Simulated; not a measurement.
# Zn_Ca in CaZnC2O6 (R-3), charge +1, part 2 of 2

Wanted: the geometry of Zn_Ca at charge +1 in CaZnC2O6 (R-3), and the states that it brings. We take a cell of 80 host atoms with 1 Ca taken out and 1 Zn put in.

Plane-wave PAW DFT, PBEsol; relaxation and single points of a defect supercell at fixed charge in a uniform background.

So far: Starting point; Relaxing the atoms, PBEsol.

**2. Relaxing the atoms, PBEsol (continued)**

Level of this step: plane-wave PAW DFT, PBEsol; relaxation of all atoms of a defect supercell at fixed charge in a uniform background.

Relaxation path:

| step | energy less that of the first step (eV) | largest force component (eV/Å) |
| --- | --- | --- |
| 1 | 0.0000 | 5.6900 |
| 2 | -1.5072 | 2.7832 |
| 3 | -3.0013 | 0.1298 |
| 4 | -3.0222 | 0.0318 |
| 5 | -3.0239 | 0.0061 |

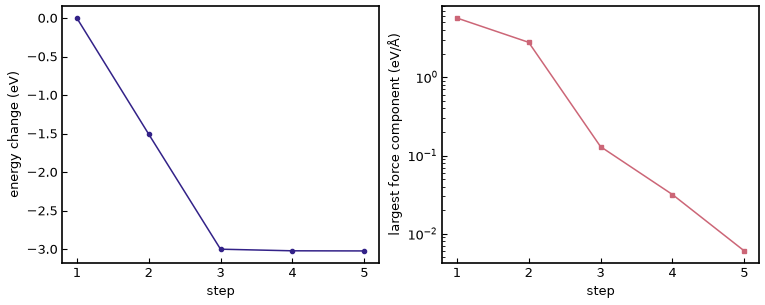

Energy and largest force along the relaxation.

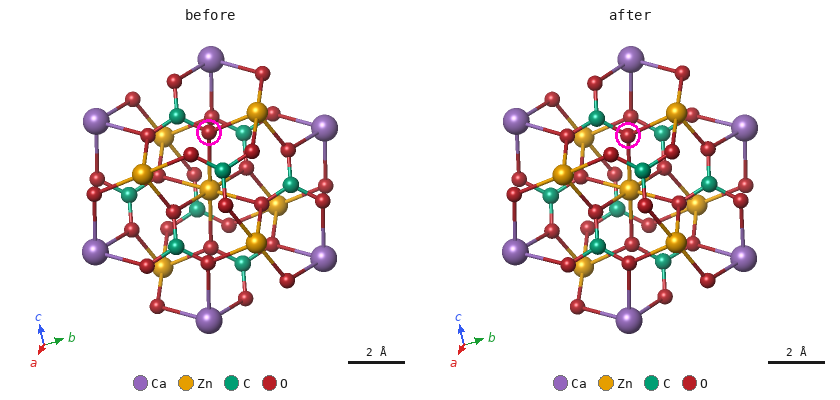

Before and after: the atoms that start within 5 Å of the centre. O35, which moves most, is ringed if it is among them.

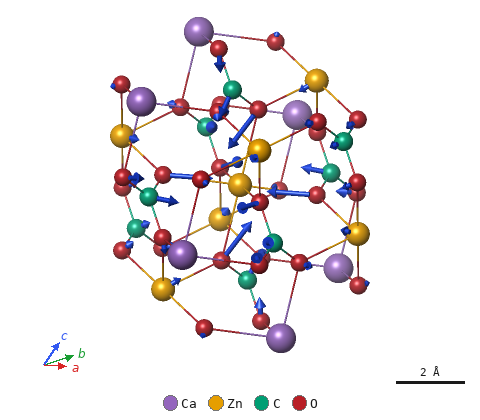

Displacements in the relaxation from the typed sites near the centre, exaggerated, the mean shift taken out; the longest in the cell stands for 0.18 Å.

The atoms that moved most (Å, from the sites as typed, ahead of the random displacement, the mean shift of all atoms taken out):

| atom | dx | dy | dz | length |
| --- | --- | --- | --- | --- |
| O35 | 0.064 | 0.074 | -0.152 | 0.181 |
| O48 | -0.063 | -0.073 | 0.152 | 0.180 |
| O67 | 0.031 | -0.092 | -0.152 | 0.180 |
| O20 | -0.032 | 0.092 | 0.151 | 0.180 |
| O29 | 0.096 | -0.019 | 0.151 | 0.179 |
| O56 | -0.095 | 0.019 | -0.151 | 0.179 |
| C13 | 0.041 | 0.056 | -0.066 | 0.096 |
| C64 | -0.040 | -0.055 | 0.066 | 0.095 |

The largest force component ends at 0.0061 eV/Å, within the tolerance of 0.02 eV/Å. The energy fell by 3.02 eV, counted from the randomly displaced start.

Neighbours of Zn71 at the end:

| atom | distance (Å) |
| --- | --- |
| O35 | 2.187 |
| O48 | 2.187 |
| O67 | 2.187 |
| O29 | 2.188 |
| O20 | 2.188 |
| O56 | 2.189 |
| C64 | 3.054 |
| C13 | 3.054 |
| C23 | 3.054 |
| C34 | 3.054 |
| C54 | 3.054 |
| C43 | 3.055 |

**3. Single point on the relaxed structure**

Defect states can disperse in a cell of this size, so the energy is taken again at a 2×2×2 shifted mesh, on the relaxed structure. This run also reports how far each state near the gap is spread, and the spin density at the nuclei.

The sampling is now a 2×2×2 shifted mesh.

qp1_M1.point/input.yaml

```yaml
crystal:
  checkpoint: "../qp1_M1.relax_smeared.run"
  host: checkpoint
total_charge: 1
basis:
  ecutwfc: 420
  xc_grid: 2
hamiltonian:
  xc: pbesol
kpoints:
  mp_grid: { grid: [2, 2, 2], shift: [0.5, 0.5, 0.5] }
magnetization:
  spin_polarized: true
  initial_magnetization: 1
  spin_locking: { lock_magnetization: hard }
scf:
  occupations: { method: fermi_dirac, width: 0.01 }
  max_iter: 100
output:
  forces: true
  eigenvalues: true
  charged_corrections:
    epsilon: [3.38, 3.38, 2.61]
    static_epsilon: [10.54, 10.54, 8.61]
    defect_position: [0.5, 0.5, 0.5]
  eigenstates: { localisation: true }
  populations: true
  efg: {}
checkpoint:
  read: "../qp1_M1.relax_smeared.run"
  write: "../qp1_M1.point.run"
  compress: false
  write_wavefunctions: false
  write_every: 100000
```

The run is started by

```bash
$ dft run input.yaml --threads 4 --pin off --max-ram 7536MiB --backend cpu --events-out ev --progress --plain --runs-dir out
```

Numbers of over 12 decimals in the logs are rounded to 6 here.

Log:

```text
[...]
crystal.checkpoint: the structure is that of <dir>, a `relax` run, at its step 5: its result, under pbesol at a charge of 1 e; 80 atoms read, 0 with a starting moment; crystal.structure_sha256 for this input is
[...]
Crystal: 80 atoms, lattice volume = 851.613 Å³
Basis set: ecut = 420 eV, 16631 PW (Γ), exchange–correlation on 162×162×162 points (8 copies of the dense FFT grid, shifted against one another)
Bands: 345, of which v1, the nominal top of the filled ones, is band 265 counted from 1 (264 counted from 0)
Symmetry: 1 space group operations
[...]
k-points: 4 of 8 (time reversal used)
[...]
Stability of the state it starts from, as read at its close in the collinear treatment: not read negative (Ritz values of 1 − χ₀K, real part plus size of imaginary part, from 1.1 to 1.1, by its mixing steps under no symmetry); [...]
Starting moments: Σ|m| = 1 μB on 80 of 80 sites; this step starts from the density that it was given
[...]
iter 1 solved again at ethr=2.42e-6 eV; its pass at ethr=3.10e-3 eV (dr2=1.28e-2 eV) is discarded
[...]
SCF iter  11: F=-72983.111515 eV  HF=-72983.111515 eV  |F-HF|=0.00e0  |Δ(HF+E_count)|=  6.84e-10  Δρ=2.36e-7 (↑1.82e-7 ↓2.36e-7)  dr2=1.43e-9  dr2_m=7.01e-11  M=1.000 μB ∫|m|=1.126 μB  ethr=3.40e-12  ⟨swp⟩=3.0  Hψ=4989  notcnv=0
SCF 1 converged in 11 iterations: F = -72983.111515 eV  dr2 = 1.43e-9
[...]
SCF converged after 11 iterations
[...]
Magnetization: 1.0000 μB (265.0000 up, 264.0000 down)
Absolute magnetization: 1.1283 μB (∫|ρ↑−ρ↓|, with the PAW one-centre terms)
[...]
Per-site moments (μB) at R_I (Å): [(-8.170420168318364e-5, 0.971647), (0.010011, 0.866791), (-0.000654499, 0.532039), [... 77 left out ...]
Free energy (F): -72983.111515 eV
[...]
Internal energy: -72983.104990 eV  (E = F + TS)
E sigma→0 (E₀):  -72983.108252 eV
Entropy (-TS):   -0.006525 eV (-0.082 meV/atom)
Fermi energy:    5.413052 (↑ 7.472879, ↓ 5.413052) eV
[...]
--- Forces (eV/Å), atoms counted from 1 ---
  atom   1  Ca    -0.00123500     0.00042246     0.00102474
  atom   2  Zn     0.00029590    -0.00036746     0.01517118
  [... 17 atoms left out ...]
  atom  20  O      0.01410938    -0.00386333     0.01499958
  [... 2 atoms left out ...]
  atom  23  C     -0.00518133    -0.01943062    -0.00123229
  [... 5 atoms left out ...]
  atom  29  O     -0.01137877    -0.01015456     0.01627515
  [... 4 atoms left out ...]
  atom  34  C      0.01426102    -0.01540141     0.00227620
  atom  35  O      0.00463343    -0.01554594    -0.01391485
  [... 12 atoms left out ...]
  atom  48  O     -0.00627663     0.01545062     0.01323659
  [... 7 atoms left out ...]
  atom  56  O      0.01146198     0.01013104    -0.01672367
  [... 7 atoms left out ...]
  atom  64  C     -0.01778363    -0.00521011     0.00266936
  [... 2 atoms left out ...]
  atom  67  O     -0.01536095     0.00457788    -0.01506829
  [... 3 atoms left out ...]
  atom  71  Zn     0.00094186    -0.00031327     0.00021969
  [... 9 atoms left out ...]
  max |Σ_I F_I| component: 4.21e-6 eV/Å
--- PAW observables at the nuclei: V_zz in 10²¹ V/m², potentials from the cell's mean, atoms counted from 1 ---
  [... 38 lines on atoms farther from the defect left out ...]
  atom  20  O  V_zz =   +10.980012   η = 0.9878   by run symmetry: allowed
            electrostatic potential = -620.434959 V   contact ρ = 2143.131506 e/Å³   contact ρ_s (e/Å³): all electrons +0.006399, valence +0.042915
  [... 4 lines on atoms farther from the defect left out ...]
  atom  23  C  V_zz =    +2.420386   η = 0.0155   by run symmetry: allowed
[...]
atom  29  O  V_zz =   +10.986371   η = 0.9882   by run symmetry: allowed
[...]
atom  34  C  V_zz =    +2.420387   η = 0.0157   by run symmetry: allowed
[...]
atom  35  O  V_zz =   +10.984367   η = 0.9867   by run symmetry: allowed
[...]
atom  48  O  V_zz =   +10.985328   η = 0.9874   by run symmetry: allowed
[...]
atom  56  O  V_zz =   +10.983195   η = 0.9879   by run symmetry: allowed
[...]
atom  64  C  V_zz =    +2.420449   η = 0.0157   by run symmetry: allowed
[...]
atom  67  O  V_zz =   +10.986079   η = 0.9872   by run symmetry: allowed
[...]
atom  71  Zn V_zz =    -1.103896   η = 0.0245   by run symmetry: allowed
[...]
F Makov-Payne    = n/a  (the rows are of the electrons' constant alone; dft place-levels tells what screens the charge)
[...]
--- Band table (eV; the first three rows and the last of 8) ---
[...]
[... further k-points left out ...]
--- Löwdin populations: 80 sites ---
  site symbol       q [e]    m [muB]
     0     Ca      8.2920    -0.0003
     1     Zn     10.4990     0.0075
  [... 17 atoms left out ...]
    19      O      6.6152     0.0236
  [... 2 atoms left out ...]
    22      C      3.2918    -0.0029
  [... 5 atoms left out ...]
    28      O      6.6154     0.0235
  [... 4 atoms left out ...]
    33      C      3.2918    -0.0029
    34      O      6.6153     0.0237
  [... 12 atoms left out ...]
    47      O      6.6153     0.0236
  [... 7 atoms left out ...]
    55      O      6.6153     0.0236
  [... 7 atoms left out ...]
    63      C      3.2919    -0.0029
  [... 2 atoms left out ...]
    66      O      6.6154     0.0235
  [... 3 atoms left out ...]
    70     Zn     10.5215     0.0043
  [... 9 atoms left out ...]
  spilling = 0.010178 (of n_electrons = 529.000000)
```

Wall time 3.8 min (4 threads of Arm Neoverse V2, shared host); peak memory 5.8 GiB; 14 min of CPU time.

In the SCF lines HF is the Harris–Foulkes energy and dr2 the Hartree energy of the density residual, in eV; the loop may stop once dr2 is under the threshold and the program's other checks hold. Hψ counts applications of the Hamiltonian.

Under PBEsol at a 2×2×2 shifted mesh the largest force component on this structure is 0.02 eV/Å.

States next to the filling edge at the first k-point, on the run's own zero (eigenstates.tsv). The participation number counts the atoms that a state is spread over, of 80; bands count from 0.

| spin | band | energy (eV) | occupation | participation | largest share on | share |
| --- | --- | --- | --- | --- | --- | --- |
| down | 256 | 4.974 | 1.00 | 25.5 | O16 | 0.06 |
| down | 257 | 5.043 | 1.00 | 27.7 | O20 | 0.07 |
| down | 258 | 5.043 | 1.00 | 27.7 | O35 | 0.07 |
| down | 259 | 5.333 | 1.00 | 27.7 | O40 | 0.05 |
| down | 260 | 5.375 | 0.98 | 32.4 | O48 | 0.05 |
| down | 261 | 5.376 | 0.98 | 32.3 | O56 | 0.06 |
| down | 262 | 5.459 | 0.01 | 27.4 | O50 | 0.05 |
| down | 263 | 5.462 | 0.01 | 31.0 | O75 | 0.05 |
| down | 264 | 5.462 | 0.01 | 30.2 | O10 | 0.06 |
| down | 265 | 9.538 | 0.00 | 57.7 | Zn2 | 0.03 |
| down | 266 | 9.700 | 0.00 | 56.5 | Zn71 | 0.06 |
| up | 259 | 5.284 | 1.00 | 27.5 | O40 | 0.05 |
| up | 260 | 5.314 | 1.00 | 32.3 | O48 | 0.06 |
| up | 261 | 5.314 | 1.00 | 32.2 | O7 | 0.05 |
| up | 262 | 5.399 | 1.00 | 31.0 | O38 | 0.05 |
| up | 263 | 5.399 | 1.00 | 31.2 | O10 | 0.06 |
| up | 264 | 5.408 | 1.00 | 27.1 | O19 | 0.05 |
| up | 265 | 9.532 | 0.00 | 57.5 | Zn2 | 0.03 |
| up | 266 | 9.692 | 0.00 | 56.5 | Zn71 | 0.06 |
| up | 267 | 10.025 | 0.00 | 23.9 | Zn71 | 0.12 |
| up | 268 | 10.450 | 0.00 | 42.5 | C24 | 0.04 |
| up | 269 | 10.591 | 0.00 | 13.4 | C73 | 0.17 |

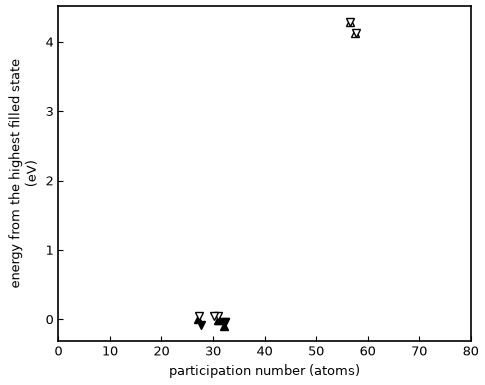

States next to the filling edge at the first k-point: energy against spread. Filled marks are occupied, open marks empty; triangles up and down are the spins.

Valence electrons by atom (Löwdin), nearest atoms first, with the excess over far atoms of the same element, which can also hold differences between inequivalent host sites (the log counts sites from 0):

| atom | distance from the centre (Å) | electrons | excess |
| --- | --- | --- | --- |
| Zn71 | 0.01 | 10.521 | 0.022 |
| O29 | 2.18 | 6.615 | -0.020 |
| O67 | 2.18 | 6.615 | -0.020 |
| O48 | 2.19 | 6.615 | -0.020 |
| O35 | 2.19 | 6.615 | -0.020 |
| O20 | 2.19 | 6.615 | -0.020 |
| O56 | 2.19 | 6.615 | -0.020 |
| C23 | 3.05 | 3.292 | -0.007 |

The atoms' spheres hold 0.66 of the 1 μB, none over 0.02 μB.

Contact couplings A = (2/3) μ0 ge μB gN μN ρs / (2S h), for each element's most abundant magnetic isotope:

| atom | isotope | distance from the centre (Å) | contact spin density (e/Å³) | A (MHz) |
| --- | --- | --- | --- | --- |
| Zn71 | 67Zn | 0.01 | -0.141 | -5.8 |
| Zn2 | 67Zn | 6.14 | -0.100 | -4.2 |
| Zn72 | 67Zn | 6.14 | -0.100 | -4.2 |
| Zn12 | 67Zn | 3.80 | -0.0815 | -3.4 |
| Zn52 | 67Zn | 3.81 | -0.0815 | -3.4 |
| Zn42 | 67Zn | 3.80 | -0.0814 | -3.4 |
| Zn32 | 67Zn | 3.80 | -0.0811 | -3.4 |
| Zn62 | 67Zn | 3.80 | -0.0810 | -3.4 |
| Zn22 | 67Zn | 3.79 | -0.0810 | -3.4 |
| C53 | 13C | 6.14 | -0.0115 | -1.9 |

From the caveats of place-levels on the PBEsol run of this state at a 2×2×2 shifted mesh, each cut to its opening words:

- charge +1 (1 μB): it parts from the run at its places by a charge that spreads by about 3.9 Å along one vector (1.4 Å or more is wide), by its potential at epsilon [3.38, 3.38, [...]
- charge +1 (1 μB): a band-filling correction moves a carrier to the host's band edge, which changes its energy by -0.247 eV
- charge +1 (1 μB): the far atoms show a dipole or second moment of the defect's charge, for which the correction takes or leaves out 0.117 eV: further moments aren't read, and [...]
- charge +1 (1 μB): its displacements don't fall off away from the defect: farther atoms stand 0.026 Å off the host's places

**4. What came out**

```
charge                                                                 : +1
total moment                                                           : 1.00 μB, locked in the input
energy gained in the first finished relaxation of this state as set up : 3.02 eV, from the randomly displaced start
largest displacement from the ideal sites                              : 0.18 Å
neighbours of Zn71                                                     : O 2.19, O 2.19, O 2.19, O 2.19, O 2.19, O 2.19 Å
move of Zn71 off its site                                              : 0.00 Å
states at the filling edge                                             : filled in part
```

At charge +1 the cell relaxes by 3.02 eV from its start (a figure that depends in part on that start) in its first finished relaxation; after the last one (PBEsol) atoms stand up to 0.18 Å from the ideal sites. place-levels (PBEsol) holds charge +1 at 1 μB, and puts (+1/0) at 0.00 eV (with band filling) above the valence top, with a gap of 4.05 eV. The energy fell by 3.024 eV from the randomly displaced start; against the sites as typed, O35 ends farthest off, by 0.18 Å, once the mean shift is taken out. Against a neutral run at the same places, place-levels reads the difference in charge as wide (3.89 Å where it is widest against the cell, wide from 1.40 Å); the carrier so read can be that of either run. Under PBEsol at a 2×2×2 shifted mesh, some levels at the filling edge are filled in part, under a smearing of 0.01 eV. Under PBEsol at a 2×2×2 shifted mesh, the place-levels run that reads this state adds a band-filling term of -0.25 eV, which it does where it finds carriers beyond a band edge of the host. Under PBEsol the spin or a carrier reads as spread out; as far as it is, those hyperfine couplings shrink as the cell grows and aren't those of a centre alone. Fixed occupations did not converge here, and a width of 0.01 eV did. Keep in mind: PBEsol makes the gap too small and tends to spread out bound carriers.

[Logs are printed without paths, hosts, clocks, repeated set-up lines and the standing remarks that a program may print on its own settings, such as how far it seeks lower states.]

[Hosts, paths, dates, database ids (printed as entryN), source tags and the programs' standing remarks are cut or masked in the printed files.]

[A defect's name tells the site on which it was built; relaxed atoms can leave that site.]

[For some hosts the program warned that the k-mesh of the response run may be too coarse for force constants and the static dielectric constant; such warnings are not shown here.]
